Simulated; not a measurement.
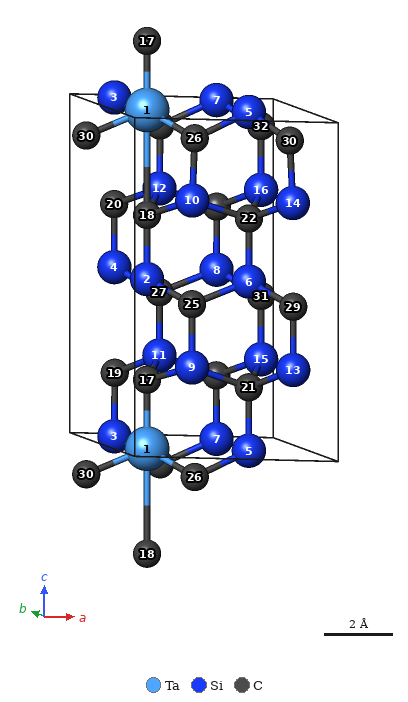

Figure 1. The structure as given in the input (ball-and-stick view of the cell of the calculation, seen slightly off an axis; bonded neighbours outside the cell are drawn too; atoms are numbered from 1 in the order of the input). An atom can appear more than once, as a periodic image.

TaSi$_{15}$C$_{16}$: field-gradient calculation (part 1 of 2)

- system: TaSi$_{15}$C$_{16}$ (defect cell, 32 atoms in the cell)
- method: DFT, PBE, plane waves, PAW, spin-polarised

Some settings of this run were made unusual or wrong on purpose. Figures and captions count atoms from 1; the log counts them from 0 in places.

Input
```yaml
crystal:
  lattice:
    - [6.152, 0.0, 0.0]
    - [-3.076, 5.327788284, 0.0]
    - [0.0, 0.0, 10.096]
  atoms:
    - { symbol: Ta, position: [0.1672244672, 0.3337435997, 0.0019287825], spin: 1.0 }
    - { symbol: Si, position: [0.1672193866, 0.3337376815, 0.5025058858] }
    - { symbol: Si, position: [0.1661931432, 0.8332262576, 0.0034018046] }
    - { symbol: Si, position: [0.1659919865, 0.8331246059, 0.5027384746] }
    - { symbol: Si, position: [0.6677379867, 0.3347707603, 0.0033988686] }
    - { symbol: Si, position: [0.6678352467, 0.3349709128, 0.5027382527] }
    - { symbol: Si, position: [0.6677385576, 0.8332272435, 0.0033992839] }
    - { symbol: Si, position: [0.6678347863, 0.8331224348, 0.5027380764] }
    - { symbol: Si, position: [0.3350319986, 0.1659218173, 0.2560111954] }
    - { symbol: Si, position: [0.3359613743, 0.1650053736, 0.748969904] }
    - { symbol: Si, position: [0.3350315835, 0.6693612192, 0.2560115963] }
    - { symbol: Si, position: [0.3359644293, 0.6712201878, 0.7489704828] }
    - { symbol: Si, position: [0.8315867033, 0.1659195137, 0.2560093156] }
    - { symbol: Si, position: [0.8297560529, 0.1650073823, 0.7489675752] }
    - { symbol: Si, position: [0.8338848849, 0.6670694706, 0.252616293] }
    - { symbol: Si, position: [0.8338925983, 0.6670766379, 0.7527003411] }
    - { symbol: C, position: [0.1672164969, 0.3337333528, 0.2053543564] }
    - { symbol: C, position: [0.1672275707, 0.3337449182, 0.6917884351] }
    - { symbol: C, position: [0.1679715886, 0.8341116021, 0.1907553873] }
    - { symbol: C, position: [0.1645674123, 0.8324141334, 0.6887764963] }
    - { symbol: C, position: [0.6668408126, 0.3329840153, 0.1907535813] }
    - { symbol: C, position: [0.6685538543, 0.3363992361, 0.6887781695] }
    - { symbol: C, position: [0.6668401293, 0.8341101631, 0.1907536553] }
    - { symbol: C, position: [0.6685548751, 0.8324149021, 0.6887770268] }
    - { symbol: C, position: [0.3347936627, 0.1661654762, 0.4426636372] }
    - { symbol: C, position: [0.3448938862, 0.15606394, 0.9334251644] }
    - { symbol: C, position: [0.3347925722, 0.6688833638, 0.4426638362] }
    - { symbol: C, position: [0.3448975429, 0.6890931307, 0.9334233321] }
    - { symbol: C, position: [0.8320708971, 0.1661643596, 0.4426622214] }
    - { symbol: C, position: [0.8118759272, 0.1560661957, 0.9334251554] }
    - { symbol: C, position: [0.833889056, 0.6670736365, 0.439230333] }
    - { symbol: C, position: [0.8338921895, 0.667076377, 0.9405254049] }
magnetization:
  spin_polarized: true
kpoints:
  mp_grid: { grid: [4, 3, 3] }
scf:
  occupations: { method: fermi_dirac, width: 0.01 }
  max_iter: 75
hamiltonian:
  xc: pbe
  pseudopotentials: { kind: paw }
output:
  forces: true
  stress: true
  populations: true
  efg: { quadrupole_moments_barn: { Ta: 3.17 }, contact_densities: true }
```

Launch command:
```bash
dft run input.yaml --threads 4 --pin off --max-ram 8192MiB --backend cpu --events-out ev --progress --plain --runs-dir out
```

Output
```
Warning: the atoms were moved onto the symmetric positions of the space group found under crystal.symmetry.tolerance 1.0e-5 (fractional; no operation is sought that the atoms, as they stand in a round, miss by more than twice it, and no atom is moved by as much as it), and the run uses the moved positions. Before a round's move an operation carried an atom to 8.58e-5 Å from where it should land, the largest such distance. Atom 13 (counting from 0) moved farthest, by 4.45e-5 Å; the longest move in fractions of the cell, of whichever atom, is 0.93 of the tolerance, in 1 round. To run the atoms as typed, lower crystal.symmetry.tolerance until the operations that they miss are no longer found, or set crystal.symmetry.detect: false (a key that needs symmetry detection or time reversal refuses this as the deck is read). The positions used, in the order of the run's atom list: position: [0.16722178102604165, 0.33373970524270835, 0.0019287825]; position: [0.16722178102604165, 0.33373970524270835, 0.5025058858]; position: [0.16619213729270832, 0.8332248833760416, 0.0033999857]; position: [0.16599135509270832, 0.8331244922760417, 0.5027382679]; position: [0.6677366028927083, 0.3347693489760417, 0.0033999857]; position: [0.6678369939927083, 0.3349701311760417, 0.5027382679]; position: [0.6677366028927083, 0.8332248833760416, 0.0033999857]; position: [0.6678369939927083, 0.8331244922760417, 0.5027382679]; position: [0.3350358972260417, 0.16592558904270832, 0.25601070243333335]; position: [0.33595847029270837, 0.1650030159760417, 0.7489693206666667]; position: [0.3350358972260417, 0.6693679376427084, 0.25601070243333335]; position: [0.33595847029270837, 0.6712130837760417, 0.7489693206666667]; position: [0.8315935486260416, 0.16592558904270832, 0.25601070243333335]; position: [0.8297484024927083, 0.1650030159760417, 0.7489693206666667]; position: [0.8338884476927083, 0.6670730385760417, 0.252616293]; position: [0.8338884476927083, 0.6670730385760417, 0.7527003411]; position: [0.16722178102604165, 0.33373970524270835, 0.2053543564]; position: [0.16722178102604165, 0.33373970524270835, 0.6917884351]; position: [0.16797431672604166, 0.8341159730927084, 0.19075420796666667]; position: [0.16456451542604167, 0.8324110724427083, 0.6887772308666666]; position: [0.6668455131760417, 0.33298716954270835, 0.19075420796666667]; position: [0.6685504138260416, 0.33639697084270836, 0.6887772308666666]; position: [0.6668455131760417, 0.8341159730927084, 0.19075420796666667]; position: [0.6685504138260416, 0.8324110724427083, 0.6887772308666666]; position: [0.33479522322604166, 0.16616626304270835, 0.4426632316]; position: [0.34489630597604165, 0.15606518029270836, 0.9334245506333333]; position: [0.33479522322604166, 0.6688865896427083, 0.4426632316]; position: [0.34489630597604165, 0.6890887551427084, 0.9334245506333333]; position: [0.8320748966260417, 0.16616626304270835, 0.4426632316]; position: [0.8118727311260416, 0.15606518029270836, 0.9334245506333333]; position: [0.8338884476927083, 0.6670730385760417, 0.439230333]; position: [0.8338884476927083, 0.6670730385760417, 0.9405254049]; The lattice was moved too: crystal.lattice keeps the space group found at crystal.symmetry.tolerance 1.0e-5 only nearly: the operation that it misses by the most changes a squared length by the fraction 2.66e-11. The run uses the lattice that is a stretch of the typed one, with no rotation, onto the one that keeps every operation to a double's rounding (on a very oblique basis the stretch itself rounds by more); the deck's lattice vector that moved farthest moved by 4.73e-11 Å. To run the lattice as typed, set crystal.symmetry.detect: false, as for the atoms. crystal.lattice made exact, in Å and degrees: [[6.151999999952735, 0.0, 0.0], [-3.0759999999763674, 5.327788284040934, 0.0], [0.0, 0.0, 10.096]]. Pasted over the deck's crystal.lattice, beside positions in fractional coordinates, it runs the same cell (given as lengths and angles, that cell in the form's own orientation, a rigid turn of the misfit's size from the one run here, for which a checkpoint.post_process_only pass over this run's state can be refused: where this run relaxes nothing, give such a pass this deck's own crystal.lattice, as typed; behind a relaxation, as crystal.lattice, the state's own cell, identity.cell in its checkpoint.json), and a matrix so pasted ends this notice, except on a very skew basis of the lattice, where the rounding of the pasted numbers themselves can read as a misfit: the cell is then moved again, and that move is told again. The lattice as run is in this notice's lattice.as_run_ang field (Run.prep()["deck_notices"] in Python, the deck_notice line of an events file, deck_notices of dft run --dry-run=json, or deck_notices in record.json in the deck's checkpoint.write directory).
Warning: crystal.symmetry: narrowed to the stabiliser of the k-point mesh — unitary ops 6 → 1; excluded 5 operations that carry a point of the 4×3×3 mesh (shift [0, 0, 0]) off the mesh (the run samples exactly the mesh kpoints.mp_grid names, as under crystal.symmetry.detect: false, and its converged state has the mesh's symmetry, not the crystal's; ε∞, the Born charges and the force constants of a linear response (`dielectric:` by the response, `phonons.method: dfpt`) are averaged over those of the crystal's operations that the state keeps within a tolerance, where `mesh_tensors`, `unaveraged_element` or `gamma_mean_max_change_ev_ang2` stands beside them; a row that `dielectric.field_direction` solves alone is averaged likewise, with nothing beside; a Γ-centred mesh of equal divisions is mapped onto itself by every operation and keeps the whole group, as does a half-shifted one under kpoints.further_shifts: images)
Ta: output.efg is read without spin–orbit coupling, which moves field gradients at and beside such atoms by some per cent and up to a factor of two; PAW files take it under magnetization.noncollinear and magnetization.spin_orbit
Engine: dft, x86_64-unknown-linux-gnu
Pseudopotentials: kind: paw
Pseudopotential: Ta, paw, valence charge 13, recommended cutoff 420 eV (normal), Ta.paw
Pseudopotential: Si, paw, valence charge 4, recommended cutoff 420 eV (normal), Si.paw
Pseudopotential: C, paw, valence charge 4, recommended cutoff 420 eV (normal), C.paw
Functional definition: PBE
  parameter kappa = 0.804
  parameter beta = 0.06672455060314922
  exchange = pbe_x(kappa = kappa, mu = beta*pi^2/3)
  correlation = pbe_c(beta = beta)
Crystal: 32 atoms, lattice volume = 330.912 Å³
Basis set: ecut = 420 eV, 6459 PW (Γ), exchange–correlation on 90×90×144 points (8 copies of the dense FFT grid, shifted against one another)
Bands: 101, of which v1, the nominal top of the filled ones, is band 69 counted from 1 (68 counted from 0)
Symmetry: 1 space group operations
k-points: 19 of 36 (time reversal used)
Non-local potential: Ta, projectors of the file, l = 0: 3, l = 1: 2, l = 2: 2, l = 3: 1
Non-local potential: Si, projectors of the file, l = 0: 2, l = 1: 2, l = 2: 2
Non-local potential: C, projectors of the file, l = 0: 2, l = 1: 2, l = 2: 1
PAW form: soft (Blöchl's): semilocal exchange-correlation on the pseudo side does not see the compensation charge
PAW one-centre angular grid: Ta, 590 points (default); XC on 64 Gauss nodes
PAW one-centre angular grid: Si, 110 points (default); XC on 64 Gauss nodes
PAW one-centre angular grid: C, 110 points (default); XC on 64 Gauss nodes
Initial density: superposition of atomic densities (chi_scale 0.1, normalization cell, long waves kept (reshape's long-wave potential 0.49 eV rms))
Starting moments: Σ|m| = 1 μB on 1 of 32 sites
Initial wavefunctions: pseudopotential atomic-orbital guess
Functional: x = pbe(κ = 0.804, μ = 0.2195149727645171), c = pbe(β = 0.06672455060314922)
SCF iter   1: F=—  HF=-23517.204332 eV  |F-HF|=—  |Δ(HF+E_count)|=         —  Δρ=7.70e-2 (↑7.64e-2 ↓7.70e-2)  dr2=9.84e1  dr2_m=3.18e-2  M=0.980 μB ∫|m|=1.016 μB  β_m=0.30  ethr=3.10e-3  ⟨swp⟩=6.0  Hψ=17085  notcnv=0  defer=506
Mixer restart at iter 1: flushing history
preconditioner: auto → Kerker (q_TF=auto, 2.355 Å⁻¹)  [metal: Δε(μ)=0.022 eV  Ē_g=12.435 eV  σ=0.010 eV  W_gap=0.48  n_scr=66 (ndim 8)  ℏωp=23.2 eV  f_vac=0.000  D(μ)=3.90/eV (n_scr^D=22)]
spin=Collinear: Kerker preconditioning applied to the charge; magnetization (m = ρ↑ − ρ↓) channel mixes plain (no charge-response kernel on spin).
SCF iter   2: F=—  HF=-23499.166370 eV  |F-HF|=—  |Δ(HF+E_count)|=    1.80e1  Δρ=4.79e-2 (↑4.73e-2 ↓4.79e-2)  dr2=4.06e1  dr2_m=1.56e-2  M=0.991 μB ∫|m|=1.036 μB  β_m=0.54  ethr=3.10e-3  ⟨swp⟩=3.0  Hψ=7159  notcnv=0  defer=1019
preconditioner: auto → Resta (q_TF=auto, 2.355 Å⁻¹)  ε∞=4.7  [insulator: Δε(μ)=0.057 eV  Ē_g=12.064 eV  σ=0.010 eV  W_gap=0.87  n_scr=66 (ndim 8)  ℏωp=23.2 eV  f_vac=0.000  D(μ)=0.91/eV (n_scr^D=2)  ε∞_Penn≈4.7]
spin=Collinear: Resta preconditioning applied to the charge; magnetization (m = ρ↑ − ρ↓) channel mixes plain (no charge-response kernel on spin).
SCF iter   3: F=—  HF=-23487.535130 eV  |F-HF|=—  |Δ(HF+E_count)|=    1.16e1  Δρ=1.07e-2 (↑1.03e-2 ↓1.07e-2)  dr2=1.35e0  dr2_m=5.93e-3  M=0.888 μB ∫|m|=0.962 μB  β_m=0.72  ethr=3.10e-3  ⟨swp⟩=3.3  Hψ=6724  notcnv=0  defer=1019
SCF iter   4: F=—  HF=-23487.350268 eV  |F-HF|=—  |Δ(HF+E_count)|=   1.85e-1  Δρ=2.80e-3 (↑2.80e-3 ↓2.51e-3)  dr2=8.79e-2  dr2_m=1.95e-3  M=0.777 μB ∫|m|=0.862 μB  β_m=0.85  ethr=9.85e-4  ⟨swp⟩=3.5  Hψ=5250  notcnv=0  defer=987
SCF iter   5: F=—  HF=-23487.382367 eV  |F-HF|=—  |Δ(HF+E_count)|=   3.21e-2  Δρ=8.76e-4 (↑8.72e-4 ↓8.76e-4)  dr2=1.45e-2  dr2_m=1.91e-4  M=0.730 μB ∫|m|=0.812 μB  β_m=0.82  ethr=6.42e-5  ⟨swp⟩=3.3  Hψ=6736  notcnv=0  defer=987
SCF iter   6: F=—  HF=-23487.382538 eV  |F-HF|=—  |Δ(HF+E_count)|=   1.71e-4  Δρ=2.79e-4 (↑2.79e-4 ↓2.61e-4)  dr2=7.41e-4  dr2_m=3.35e-5  M=0.712 μB ∫|m|=0.790 μB  β_m=0.86  ethr=1.06e-5  ⟨swp⟩=3.1  Hψ=5895  notcnv=0  defer=987
SCF iter   7: F=—  HF=-23487.383122 eV  |F-HF|=—  |Δ(HF+E_count)|=   5.84e-4  Δρ=1.19e-4 (↑1.04e-4 ↓1.19e-4)  dr2=8.85e-5  dr2_m=1.85e-5  M=0.700 μB ∫|m|=0.775 μB  β_m=0.93  ethr=5.41e-7  ⟨swp⟩=2.0  Hψ=6508  notcnv=0  defer=987
SCF iter   8: F=—  HF=-23487.383086 eV  |F-HF|=—  |Δ(HF+E_count)|=   3.64e-5  Δρ=7.43e-5 (↑7.43e-5 ↓6.72e-5)  dr2=2.25e-5  dr2_m=1.20e-5  M=0.685 μB ∫|m|=0.758 μB  β_m=0.95  ethr=6.46e-8  ⟨swp⟩=2.0  Hψ=6408  notcnv=0  defer=987
SCF iter   9: F=—  HF=-23487.383106 eV  |F-HF|=—  |Δ(HF+E_count)|=   2.01e-5  Δρ=5.74e-5 (↑5.74e-5 ↓4.45e-5)  dr2=3.31e-6  dr2_m=7.52e-6  M=0.674 μB ∫|m|=0.746 μB  β_m=0.98  ethr=1.64e-8  ⟨swp⟩=2.0  Hψ=6445  notcnv=0  defer=987
SCF iter  10: F=—  HF=-23487.383126 eV  |F-HF|=—  |Δ(HF+E_count)|=   2.04e-5  Δρ=3.66e-5 (↑3.66e-5 ↓3.36e-5)  dr2=1.22e-6  dr2_m=3.54e-6  M=0.659 μB ∫|m|=0.728 μB  β_m=0.99  ethr=2.42e-9  ⟨swp⟩=3.0  Hψ=7128  notcnv=0  defer=987
SCF iter  11: F=—  HF=-23487.383151 eV  |F-HF|=—  |Δ(HF+E_count)|=   2.46e-5  Δρ=2.90e-5 (↑1.87e-5 ↓2.90e-5)  dr2=1.55e-6  dr2_m=1.50e-6  M=0.625 μB ∫|m|=0.690 μB  β_m=0.99  ethr=8.88e-10  ⟨swp⟩=3.1  Hψ=9034  notcnv=0  defer=987
SCF iter  12: F=—  HF=-23487.383158 eV  |F-HF|=—  |Δ(HF+E_count)|=   6.92e-6  Δρ=2.37e-5 (↑1.97e-5 ↓2.37e-5)  dr2=6.85e-7  dr2_m=1.32e-6  M=0.613 μB ∫|m|=0.677 μB  β_m=1.00  ethr=8.88e-10  ⟨swp⟩=3.0  Hψ=8830  notcnv=0  defer=987
SCF iter  13: F=—  HF=-23487.383169 eV  |F-HF|=—  |Δ(HF+E_count)|=   1.17e-5  Δρ=1.83e-5 (↑1.54e-5 ↓1.83e-5)  dr2=4.47e-7  dr2_m=7.98e-7  M=0.589 μB ∫|m|=0.652 μB  β_m=0.36  ethr=5.00e-10  ⟨swp⟩=3.1  Hψ=9060  notcnv=0  defer=987
SCF iter  14: F=—  HF=-23487.383174 eV  |F-HF|=—  |Δ(HF+E_count)|=   5.01e-6  Δρ=6.35e-6 (↑6.32e-6 ↓6.35e-6)  dr2=2.35e-7  dr2_m=9.29e-8  M=0.570 μB ∫|m|=0.631 μB  β_m=0.82  ethr=3.26e-10  ⟨swp⟩=3.7  Hψ=9233  notcnv=0  defer=987
SCF iter  15: F=—  HF=-23487.383174 eV  |F-HF|=—  |Δ(HF+E_count)|=   2.75e-7  Δρ=1.08e-5 (↑9.35e-6 ↓1.08e-5)  dr2=1.64e-7  dr2_m=2.82e-7  M=0.563 μB ∫|m|=0.623 μB  β_m=0.91  ethr=1.71e-10  ⟨swp⟩=3.0  Hψ=9013  notcnv=0  defer=987
SCF iter  16: F=—  HF=-23487.383173 eV  |F-HF|=—  |Δ(HF+E_count)|=   8.26e-7  Δρ=1.13e-5 (↑9.94e-6 ↓1.13e-5)  dr2=1.47e-7  dr2_m=3.20e-7  M=0.578 μB ∫|m|=0.640 μB  β_m=0.76  ethr=1.19e-10  ⟨swp⟩=3.8  Hψ=9393  notcnv=0  defer=987
SCF iter  17: F=—  HF=-23487.383175 eV  |F-HF|=—  |Δ(HF+E_count)|=   1.22e-6  Δρ=5.23e-6 (↑4.58e-6 ↓5.23e-6)  dr2=3.69e-8  dr2_m=6.77e-8  M=0.572 μB ∫|m|=0.634 μB  β_m=0.88  ethr=1.07e-10  ⟨swp⟩=3.1  Hψ=9016  notcnv=0  defer=987
SCF iter  18: F=—  HF=-23487.383175 eV  |F-HF|=—  |Δ(HF+E_count)|=   2.88e-7  Δρ=8.74e-7 (↑8.74e-7 ↓7.91e-7)  dr2=1.70e-9  dr2_m=1.83e-9  M=0.569 μB ∫|m|=0.630 μB  β_m=0.94  ethr=2.69e-11  ⟨swp⟩=3.0  Hψ=9022  notcnv=0  defer=987
SCF iter  19: F=—  HF=-23487.383175 eV  |F-HF|=—  |Δ(HF+E_count)|=   8.37e-9  Δρ=2.85e-7 (↑2.72e-7 ↓2.85e-7)  dr2=2.11e-10  dr2_m=2.06e-10  M=0.568 μB ∫|m|=0.629 μB  β_m=0.97  ethr=1.24e-12  ⟨swp⟩=3.1  Hψ=9024  notcnv=0  defer=987
SCF iter  20: F=-23487.383175 eV  HF=-23487.383175 eV  |F-HF|=1.82e-11  |Δ(HF+E_count)|=  3.67e-10  Δρ=9.52e-8 (↑9.52e-8 ↓8.94e-8)  dr2=2.84e-11  dr2_m=2.04e-11  M=0.568 μB ∫|m|=0.629 μB  ethr=1.00e-12  ⟨swp⟩=11.8  Hψ=23103  notcnv=0
SCF 1 converged in 20 iterations: F = -23487.383175 eV  dr2 = 2.84e-11
  greatest PAW one-centre occupation: 1.000 electrons in one spin orbital (limit 2), on the Ta atom at site 0 (counted from 0), in its partial waves of l = 0
```

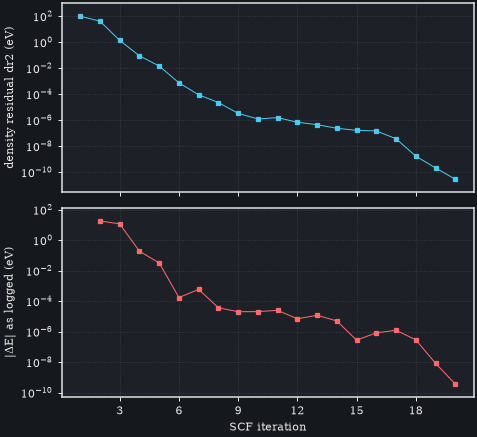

Figure 2. Convergence of the self-consistent field: density residual dr2 and size of the energy change against the SCF iteration. The residual falls almost steadily, with no more than small rises.

```
SCF converged after 20 iterations
Magnetization: 0.5677 μB (68.7839 up, 68.2161 down)
Absolute magnetization: 0.6289 μB (∫|ρ↑−ρ↓|, with the PAW one-centre terms)
Spin contamination: 0.0022 ħ² per cell (⟨S²⟩ above its minimum at these occupations)
Per-site moments (μB) at R_I (Å): [(0.1247464755118366, 0.8314341943037731), (0.0004685777605408161, 0.7775773416158365), (0.007713051278533409, 0.7682799118059644), (0.0007079403552733474, 0.7735305725326442), (0.006312721974198783, 0.7682799118059647), (0.0005358167223773518, 0.773530572532644), (0.007644699461346151, 0.7682799118059646), (0.000624626813079008, 0.7735305725326445), (0.003200603368939815, 0.767190063399118), (0.002606279952317549, 0.7691861464263552), (0.0027518924387731447, 0.767190063399118), (0.0019490170230199724, 0.7691861464263552), (0.0034265103383876003, 0.7671900633991181), (0.0031471741642352348, 0.7691861464263552), (0.0007463397749133409, 0.777172830984), (0.0006998140802654515, 0.7739560152695529), (-0.0006281852739640083, 0.767190063399118), (0.0005520057210662817, 0.7789622578554379), (0.0006109502923526906, 0.7781128629236465), (0.0016888453605146089, 0.7728397840193287), (-0.0008557079886527819, 0.7781128629236465), (0.0010504069238506419, 0.7728397840193284), (3.229717899007951e-5, 0.778112862923646), (0.001465428146063429, 0.7728397840193285), (0.000513920287291511, 0.7735305725326442), (-0.005151106351841172, 0.7682799118059647), (0.0001561397027292923, 0.7735305725326442), (-0.004808972663546992, 0.7682799118059644), (0.0010583549802462135, 0.773530572532644), (-0.0047950218443850905, 0.7682799118059648), (0.0005158235390356086, 0.7763104333815334), (-0.0007175899093739747, 0.7758311144157427)]
Free energy (F): -23487.383175 eV
Harris-Foulkes:  -23487.383175 eV  (|F-HF|=1.82e-11)
Internal energy: -23487.380926 eV  (E = F + TS)
E sigma→0 (E₀):  -23487.382050 eV
Entropy (-TS):   -0.002249 eV (-0.070 meV/atom)
Fermi energy:    12.324775 eV
--- Per-component energies (eV) ---
  E_band       = 306.292598
  E_kinetic    = 2511.212085
  E_local      = -2760.898593  (includes V_loc(G=0)·N_el)
  E_nonlocal   = 824.309412
  E_hartree    = 951.753868
  E_xc         = -1855.072053
  E_vxc        = -1912.024240  (∫ρ·V_xc dr)
  E_paw        = -17678.969429  (= ΣΔE_a)
  E_vpaw       = -259.814072  (= ΣTr[D̂ρ^β])
  E_aug_tail   = 0.000374  (compensation charges beyond the density's cutoff)
  E_ewald      = -5479.716589
  E_smearing   = -0.002249  (= −TS)
  E_closure    = -0.000000  (closes the sum)
  Σ components = -23487.383175   (vs F -23487.383175, Δ=0.00e0)
```

Time and hardware: the run behind this (32 atoms in its input) took 46 s (wall time) on 4 threads of Intel Xeon 6975P-C (Granite Rapids), with a peak memory of 1.7 GiB. The host was shared with other jobs. The program was a development build.
